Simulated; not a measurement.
# CrN in F-43m, not its usual structure: which magnetic order is lowest, part 2 of 2

Does CrN in F-43m, not its usual structure prefer parallel or opposed moments?

Plane-wave spin-polarised DFT; first run at PBEsol with U = 3.5 eV on Cr d; each input names its own settings.

So far, largest site moment (μB): step 2 (start 1: ferro +) 2.23; step 3 (start 2: antiferro q=(0,1/2,1/2) +−) 1.93.

## 4. Start 3: antiferro q=(0,0,1/2) +−

Level of this step: PBEsol with U = 3.5 eV on Cr d; plane-wave spin-polarised DFT, collinear, PAW, self-consistent single point; PAW set soft_1.

The density is converged from the given moments; the state reached depends on that start.

To compare like with like, the orbital state of the lowest run so far is carried over.

The cell is doubled to 4 atoms to hold this order.

This run holds the same structure in another cell (b 6.222 → 3.111 Å, c 5.389 → 6.222 Å, α 30.0 → 60.0°, β 54.7 → 60.0°).

The input, input.yaml:

```yaml
crystal:
  lattice:
    - [0.0, 2.19985822, 2.19985822]
    - [2.19985822, 0.0, 2.19985822]
    - [4.39971644, 4.39971644, 0.0]
  atoms:
    - { symbol: Cr, position: [0.25, 0.25, 0.125], spin: 3.0 }
    - { symbol: Cr, position: [0.25, 0.25, 0.625], spin: -3.0 }
    - { symbol: "N", position: [0.0, 0.0, 0.0] }
    - { symbol: "N", position: [0.0, 0.0, 0.5] }
magnetization:
  spin_polarized: true
kpoints:
  mp_grid: { grid: [10, 10, 5] }
hamiltonian:
  xc: pbesol
  hubbard:
    occupation_matrices:
      a0_more:
        matrix:
          - [0.9319, 0.0, 0.0, 0.0, 0.0]
          - [0.0, 0.6433, 0.0, 0.0, 0.0]
          - [0.0, 0.0, 0.6433, 0.0, 0.0]
          - [0.0, 0.0, 0.0, 0.9319, 0.0]
          - [0.0, 0.0, 0.0, 0.0, 0.6433]
      a0_less:
        matrix:
          - [0.0874, 0.0, 0.0, 0.0, 0.0]
          - [0.0, 0.2452, 0.0, 0.0, 0.0]
          - [0.0, 0.0, 0.2452, 0.0, 0.0]
          - [0.0, 0.0, 0.0, 0.0874, 0.0]
          - [0.0, 0.0, 0.0, 0.0, 0.2452]
    sites:
      - { site: 0, l: d, u_eff: 3.5, starting_ns: [{ spin: up, occupation_matrix: a0_more }, { spin: down, occupation_matrix: a0_less }] }
      - { site: 1, l: d, u_eff: 3.5, starting_ns: [{ spin: up, occupation_matrix: a0_less }, { spin: down, occupation_matrix: a0_more }] }
  pseudopotentials: { kind: paw, paw: { folder: soft_1 }, xc_functional: pbe }
scf:
  occupations: { method: fermi_dirac, width: 0.05 }
  lower_state_search: "off"
checkpoint:
  write: ground.run
  compress: false
  write_wavefunctions: false
  write_every: 100000
```

On the command line:

```console
dft run input.yaml --threads 4 --pin off --max-ram 8192MiB --backend cpu --events-out ev --progress --plain --runs-dir out
```

Numbers of over 12 decimals in the logs are rounded to 6 here.

What it wrote:

```text
[...]
Crystal: 4 atoms, lattice volume = 42.584 Å³
Basis set: ecut = 420 eV, 821 PW (Γ)
Bands: 27, of which v1, the nominal top of the filled ones, is band 19 counted from 1 (18 counted from 0)
Symmetry: 6 space group operations
[...]
k-points: 58 of 500 (time reversal used)
[...]
Starting moments: Σ|m| = 6 μB on 2 of 4 sites
[...]
Free energy (F): -7451.219947 eV
[...]
Internal energy: -7451.204600 eV  (E = F + TS)
E sigma→0 (E₀):  -7451.212273 eV
Entropy (-TS):   -0.015346 eV (-3.837 meV/atom)
Fermi energy:    13.503253 eV
[...]
--- Specified on-site occupations, and those of the state reported ---
  electrons in the specified blocks: 9.4082 specified, 9.4298 found
[...]
Occupation matrices written to <dir>
[key lines of the parts left out:]
SCF converged after 23 iterations
Magnetization: 0.0000 μB (19.0000 up, 19.0000 down)
```

It took 7.1 s on 4 threads of Arm Neoverse V2, shared host; peak memory 0.47 GiB; 28 s of CPU time.

Site moment by atom:

| atom | site moment (μB) |
| --- | --- |
| Cr1 | 2.06 |
| Cr2 | -2.06 |
| N3 | -0.17 |
| N4 | 0.17 |

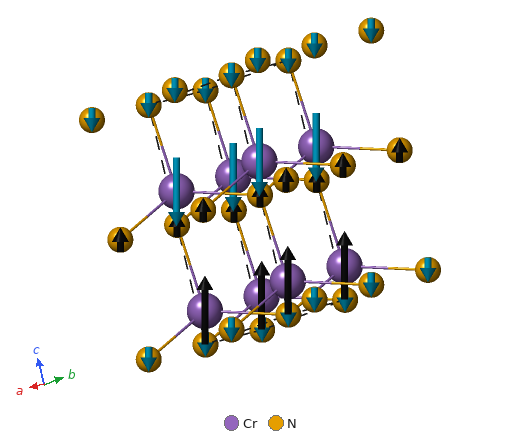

Site moment as arrows, the longest 2.06 μB. Up and down stand for the sign. Arrows give size and sign along the axis of quantisation, drawn up and down the page. Each arrow also spans its atom, so small moments look longer than they are. The two directions have two colours. Bonds to atoms that aren't drawn are left out. 2×2×1 cells are drawn. Some periodic images of atoms are drawn too.

The run ends antiferromagnetic, with moments up to 2.06 μB, 39.6 meV an atom above the first run in free energy.

## 5. The states side by side

Lowest of the starts tried; no proof of the ground state. Ranking, by row:

| typed order | final state | order kept | energy over the lowest (meV an atom) | energy (meV a magnetic atom) | largest moment (μB) | net moment (μB a cell) | atoms |
| --- | --- | --- | --- | --- | --- | --- | --- |
| ferro + | ferromagnetic | yes | 0 | 0 | 2.229 | 2.615 | 2 |
| antiferro q=(0,0,1/2) +- | antiferromagnetic | yes | 39.56 | 79.13 | 2.059 | 0 | 4 |
| antiferro q=(0,1/2,1/2) +- | antiferromagnetic | yes | 83.52 | 167 | 1.935 | 0 | 4 |

## 6. Against a Heisenberg model

Couplings from a run on the lowest state (constrained moments), the nearest shells, then any above a tenth of the largest J:

| pair | distance (Å) | mean J (meV) | range within the shell (meV) |
| --- | --- | --- | --- |
| Cr–Cr | 3.11 | 3.33 | 0 |
| Cr–Cr | 4.40 | 21.0 | 0 |
| Cr–Cr | 5.39 | -4.87 | 0 |
| Cr–Cr | 6.22 | -4.99 | 0 |
| Cr–Cr | 6.96 | -2.76 | 0 |
| Cr–Cr | 7.62 | -3.28 | 0 |
| Cr–Cr | 8.23 | 1.12 | 0 |
| Cr–Cr | 8.80 | -6.15 | 0 |
| Cr–Cr | 9.33 | 1.36 | 1.5 |

With E = −Σ J e·e over ordered pairs, summed pair by pair out to 10.78 Å, the orders cost (meV a magnetic atom):

| typed order | self-consistent | from the couplings |
| --- | --- | --- |
| ferro + | 0.0 | 0.0 |
| antiferro q=(0,0,1/2) +- | 79.1 | 151.1 |
| antiferro q=(0,1/2,1/2) +- | 167.0 | -19.0 |

## 7. What came out

```
lowest state found                : ferromagnetic (typed ferro +)
largest site moment in that state : 2.23 μB
net moment a cell in that state   : 2.61 μB
next state                        : antiferromagnetic, 79.1 meV a magnetic atom higher
```

**Reading.** Of the runs that finished, the ferromagnetic state from the start «ferro +» lies lowest, with moments up to 2.23 μB, 79 meV a magnetic atom below the next, an antiferromagnetic state. A coupling run on the lowest state with moments reads a negative rotation (-164 meV a cell at q = (0.00, 0.30, 0.30) of its cell, a point of a coarse mesh), so another order, collinear or not, may lie lower; for orders in the ranking the self-consistent energies outweigh this reading. The couplings rank the orders otherwise than the self-consistent runs; why was not tested.

Caveats: Only free energies at a smearing of 0.05 eV are compared; with states at the Fermi level the differences shift at zero width. Only 3 distinct end states were reached, which is no proof of the ground state: further patterns and wavevectors are not in the ranking. The cell is a computed entry of a database, at its computed volume; whether it is the phase that this substance takes at low temperature was not checked, so the results belong to this structure alone.

[Logs and program files are shortened in this print: banners, set-up blocks, solver, clock and traceback lines can be left out without a mark of their own.]

[Logs are printed without paths, hosts, clocks, repeated set-up lines and the standing remarks that a program may print on its own settings, such as how far it seeks lower states.]

[Hosts, paths, dates, database ids (printed as entryN), source tags and the programs' standing remarks are cut or masked in the printed files.]

[Where a cell is said to come from a database of computed structures, the database is the Materials Project.]
